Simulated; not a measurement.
# Cu: how settings move the results, part 2 of 2

Aim, for Cu: make a base run at the listed cell, then test the mixing step, then sweep the length of the Broyden history.

DFT PBE, scalar-relativistic, plane waves, PAW.

## 11. Length of the Broyden history: 3

input.yaml

```yaml
crystal:
  lattice:
    - [-1.44279332, 1.44279332, 1.37608145]
    - [1.44279332, -1.44279332, 1.37608145]
    - [1.44279332, 1.44279332, -1.37608145]
  atoms:
    - { symbol: Cu, position: [0.0, 0.0, 0.0] }
basis:
  ecutwfc: 420
kpoints:
  mp_grid: { grid: [20, 20, 20] }
hamiltonian:
  xc: pbe
scf:
  occupations: { method: gaussian, width: 0.1 }
  mixing: { ndim: 3, algorithm: broyden }
  max_iter: 120
  lower_state_search: "off"
  initial_density: { chi_scale: 0, normalization: atom }
output:
  forces: true
  stress: true
  eigenvalues: true
```

On the command line:

```bash
dft run input.yaml --threads 1 --pin off --max-ram 2560MiB --backend cpu --events-out ev --progress --plain --runs-dir out
```

Output, shortened:

```text
Warning: RAYON_NUM_THREADS=1 ignored (pool sized by the plan → 1); use --threads N
[...]
Pseudopotentials: kind: paw
Pseudopotential: Cu, paw, valence charge 19, recommended cutoff 420 eV (normal), Cu.paw
Functional definition: PBE
[...]
Crystal: 1 atoms, lattice volume = 11.458 Å³
Basis set: ecut = 420 eV, 225 PW (Γ), exchange–correlation on 36×36×36 points (8 copies of the dense FFT grid, shifted against one another)
Bands: 14, of which v1, the nominal top of the filled ones, is band 10 counted from 1 (9 counted from 0)
Symmetry: 16 space group operations
Space group: I4/mmm (ITA 139), of the structure as read, at distance tolerance 2.3e-5 Å
k-points: 641 of 8000
[...]
SCF iter   1: F=—  HF=-6626.049889 eV  |F-HF|=—  |Δ(HF+E_count)|=         —  Δρ=2.62e-1  dr2=4.83e0  ethr=3.10e-3  ⟨swp⟩=5.3  Hψ=44218  notcnv=0
[...]
SCF iter   9: F=-6625.125318 eV  HF=-6625.125318 eV  |F-HF|=3.06e-8  |Δ(HF+E_count)|=   3.79e-8  Δρ=2.47e-5  dr2=3.87e-8  ethr=5.26e-10  ⟨swp⟩=6.4  Hψ=40442  notcnv=0
[...]
SCF converged after 9 iterations
Stability not checked: this state was not tested for a lower state beside it, because the mixer in use, unlike msr1, does not test its closes by its own steps (another_mixer; see scf.mixing.algorithm and scf.lower_state_search)
Free energy (F): -6625.125318 eV
[...]
E sigma→0 (E₀):  -6625.124214 eV
Entropy (-TS):   -0.002207 eV (-2.207 meV/atom)
Fermi energy:    17.447592 eV
[...]
--- Forces (eV/Å), atoms counted from 1 ---
  atom   1  Cu     0.00000000     0.00000000     0.00000000
[...]
--- Stress (GPa, compression-positive) ---
        7.451105       0.000000       0.000000
        0.000000       7.451105       0.000000
        0.000000       0.000000       6.970007
  P = ⅓ Tr σ = 7.2907 GPa (72.907 kbar)
--- Band table (eV; the first three rows and the last of 641) ---
  k-point 0: bands = ["-95.2271", "-52.5323", "-52.5268", "-52.5268", "7.7910", "14.1263", "14.3227", "14.3227", "15.2048", "15.4155", "42.3064", "42.3064", "43.5672", "46.0570"]
[...]
```

Run time: 17 s. Hardware: 1 thread of Intel Xeon at 2.50GHz (Skylake/Cascade Lake), shared host; peak memory 0.38 GiB.

Read-out: -6625.1242 eV/atom at zero smearing, pressure 7.29 GPa and no gap on the mesh.

## 12. Length of the Broyden history: 8

input.yaml, as its differences from that of step 11:

```diff
@@ -15,3 +15,3 @@
   occupations: { method: gaussian, width: 0.1 }
-  mixing: { ndim: 3, algorithm: broyden }
+  mixing: { ndim: 8, algorithm: broyden }
   max_iter: 120
```

On the command line:

```bash
dft run input.yaml --threads 1 --pin off --max-ram 2560MiB --backend cpu --events-out ev --progress --plain --runs-dir out
```

Output, shortened:

```text
Warning: RAYON_NUM_THREADS=1 ignored (pool sized by the plan → 1); use --threads N
[...]
Pseudopotentials: kind: paw
Pseudopotential: Cu, paw, valence charge 19, recommended cutoff 420 eV (normal), Cu.paw
Functional definition: PBE
[...]
Crystal: 1 atoms, lattice volume = 11.458 Å³
Basis set: ecut = 420 eV, 225 PW (Γ), exchange–correlation on 36×36×36 points (8 copies of the dense FFT grid, shifted against one another)
Bands: 14, of which v1, the nominal top of the filled ones, is band 10 counted from 1 (9 counted from 0)
Symmetry: 16 space group operations
Space group: I4/mmm (ITA 139), of the structure as read, at distance tolerance 2.3e-5 Å
k-points: 641 of 8000
[...]
SCF iter   1: F=—  HF=-6626.049889 eV  |F-HF|=—  |Δ(HF+E_count)|=         —  Δρ=2.62e-1  dr2=4.83e0  ethr=3.10e-3  ⟨swp⟩=5.3  Hψ=44218  notcnv=0
[...]
SCF iter   7: F=-6625.125318 eV  HF=-6625.125318 eV  |F-HF|=8.92e-8  |Δ(HF+E_count)|=   1.58e-6  Δρ=3.49e-5  dr2=8.75e-8  ethr=5.26e-10  ⟨swp⟩=5.1  Hψ=40311  notcnv=0
[...]
SCF converged after 7 iterations
Stability not checked: this state was not tested for a lower state beside it, because the mixer in use, unlike msr1, does not test its closes by its own steps (another_mixer; see scf.mixing.algorithm and scf.lower_state_search)
Free energy (F): -6625.125318 eV
[...]
E sigma→0 (E₀):  -6625.124214 eV
Entropy (-TS):   -0.002207 eV (-2.207 meV/atom)
Fermi energy:    17.447694 eV
[...]
--- Forces (eV/Å), atoms counted from 1 ---
  atom   1  Cu     0.00000000     0.00000000    -0.00000000
[...]
--- Stress (GPa, compression-positive) ---
        7.451006       0.000000       0.000000
        0.000000       7.451006      -0.000000
        0.000000      -0.000000       6.969972
  P = ⅓ Tr σ = 7.2907 GPa (72.907 kbar)
--- Band table (eV; the first three rows and the last of 641) ---
  k-point 0: bands = ["-95.2269", "-52.5321", "-52.5266", "-52.5266", "7.7910", "14.1265", "14.3228", "14.3228", "15.2050", "15.4157", "42.3065", "42.3065", "43.5673", "46.0570"]
[...]
```

Wall time 17 s (1 thread of Intel Xeon at 2.50GHz (Skylake/Cascade Lake), shared host); peak memory 0.38 GiB.

Result: -6625.1242 eV/atom at zero smearing, pressure 7.29 GPa and no gap on the mesh.

## 13. Length of the Broyden history: 16

input.yaml, as its differences from that of step 12:

```diff
@@ -15,3 +15,3 @@
   occupations: { method: gaussian, width: 0.1 }
-  mixing: { ndim: 8, algorithm: broyden }
+  mixing: { ndim: 16, algorithm: broyden }
   max_iter: 120
```

On the command line:

```bash
dft run input.yaml --threads 1 --pin off --max-ram 2560MiB --backend cpu --events-out ev --progress --plain --runs-dir out
```

Output, shortened:

```text
Warning: RAYON_NUM_THREADS=1 ignored (pool sized by the plan → 1); use --threads N
[...]
Pseudopotentials: kind: paw
Pseudopotential: Cu, paw, valence charge 19, recommended cutoff 420 eV (normal), Cu.paw
Functional definition: PBE
[...]
Crystal: 1 atoms, lattice volume = 11.458 Å³
Basis set: ecut = 420 eV, 225 PW (Γ), exchange–correlation on 36×36×36 points (8 copies of the dense FFT grid, shifted against one another)
Bands: 14, of which v1, the nominal top of the filled ones, is band 10 counted from 1 (9 counted from 0)
Symmetry: 16 space group operations
Space group: I4/mmm (ITA 139), of the structure as read, at distance tolerance 2.3e-5 Å
k-points: 641 of 8000
[...]
SCF iter   1: F=—  HF=-6626.049889 eV  |F-HF|=—  |Δ(HF+E_count)|=         —  Δρ=2.62e-1  dr2=4.83e0  ethr=3.10e-3  ⟨swp⟩=5.3  Hψ=44218  notcnv=0
[...]
SCF iter   7: F=-6625.125318 eV  HF=-6625.125318 eV  |F-HF|=8.92e-8  |Δ(HF+E_count)|=   1.58e-6  Δρ=3.49e-5  dr2=8.75e-8  ethr=5.26e-10  ⟨swp⟩=5.1  Hψ=40311  notcnv=0
[...]
SCF converged after 7 iterations
Stability not checked: this state was not tested for a lower state beside it, because the mixer in use, unlike msr1, does not test its closes by its own steps (another_mixer; see scf.mixing.algorithm and scf.lower_state_search)
Free energy (F): -6625.125318 eV
[...]
E sigma→0 (E₀):  -6625.124214 eV
Entropy (-TS):   -0.002207 eV (-2.207 meV/atom)
Fermi energy:    17.447694 eV
[...]
--- Forces (eV/Å), atoms counted from 1 ---
  atom   1  Cu     0.00000000     0.00000000    -0.00000000
[...]
--- Stress (GPa, compression-positive) ---
        7.451006       0.000000       0.000000
        0.000000       7.451006      -0.000000
        0.000000      -0.000000       6.969972
  P = ⅓ Tr σ = 7.2907 GPa (72.907 kbar)
--- Band table (eV; the first three rows and the last of 641) ---
  k-point 0: bands = ["-95.2269", "-52.5321", "-52.5266", "-52.5266", "7.7910", "14.1265", "14.3228", "14.3228", "15.2050", "15.4157", "42.3065", "42.3065", "43.5673", "46.0570"]
[...]
```

It took 15 s on 1 thread of Intel Xeon at 2.50GHz (Skylake/Cascade Lake), shared host; peak memory 0.38 GiB.

Result: -6625.1242 eV/atom at zero smearing, pressure 7.29 GPa and no gap on the mesh.

## 14. The sweep of the length of the Broyden history side by side

All start from plain superposed atomic densities. The mixer is switched to Broyden's for this series.

```csv
length of the Broyden history,converged,SCF cycles,energy above the lowest (meV/atom),CPU time
1,yes,11,0.00,19 s
3,yes,9,0.00,17 s
8,yes,7,0.00,17 s
16,yes,7,0.00,15 s
```

CPU times come from a shared host, so they are rough.

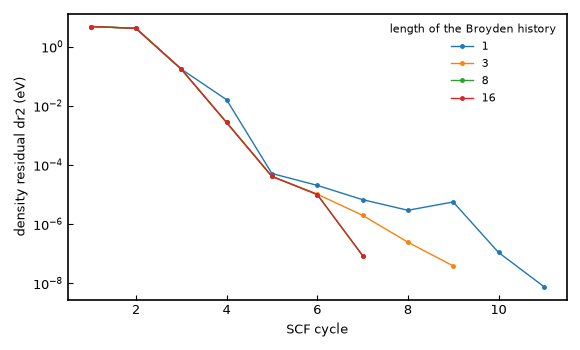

Density residual by cycle (the first 60 at most).

## 15. Outcome

This closing draws on all 2 parts.

| quantity | value |
| --- | --- |
| base run | pressure 7.3 GPa, largest force 0.00 eV/Å, no gap on the mesh |
| fewest cycles, mixing step | 6 with 0.2 |
| fewest cycles, length of the Broyden history | 7 with 8 and 16 |

**Reading.** For the mixing step, the fewest cycles, 6, come with 0.2; the most, 8, with 0.6, 0.8 and 1. The converged energies agree, as they must where the state is the same. The default mixer learns its step from the history of residuals, so the typed step mostly sets the first cycles. Cycles by length of the Broyden history: 7 for 8 and 16, up to 11 for 1.
